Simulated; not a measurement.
# I on the Cl site in NaCl: how the atoms around it move

I on the Cl site in NaCl, a crystal with space group Fm3̄m: charge state −1, in a supercell of 54 atoms whose total spin moment was set to 1 μB. The atoms were relaxed with PBEsol.

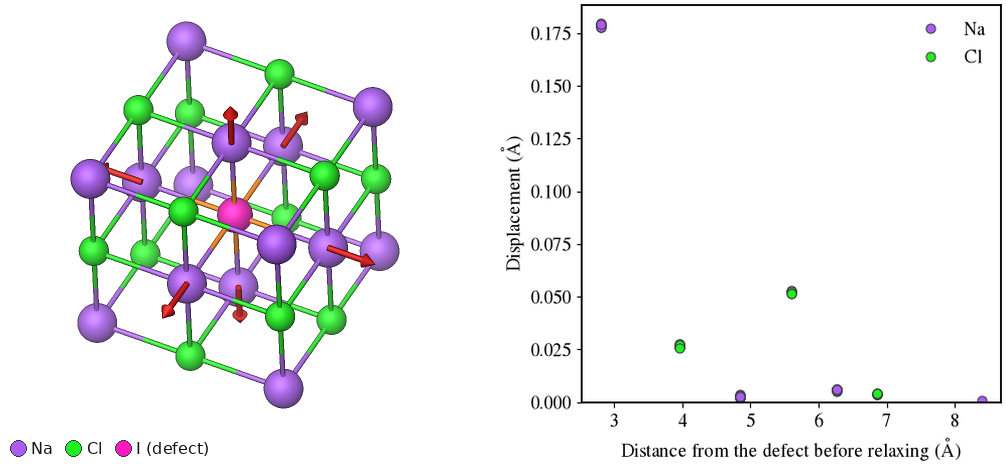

Left: the surroundings of the defect before relaxing, with arrows 8 times as long as the displacements. Right: how far each other atom moves.

The nearest neighbours of the I atom are six Na. Their distance from it grows from 2.80 to 2.98 Å on average. The largest displacement of another atom is 0.18 Å; beyond 5.9 Å, half the shortest distance between a defect and its periodic image, no atom moves by more than 0.01 Å.

Measured cost: 85 s on 4 threads of Arm Neoverse V2, shared host (relaxation of atoms, PBEsol, spin-polarised, Na27ICl26, 54 atoms, charge -1, k-mesh 1×1×1, cutoff 420 eV).
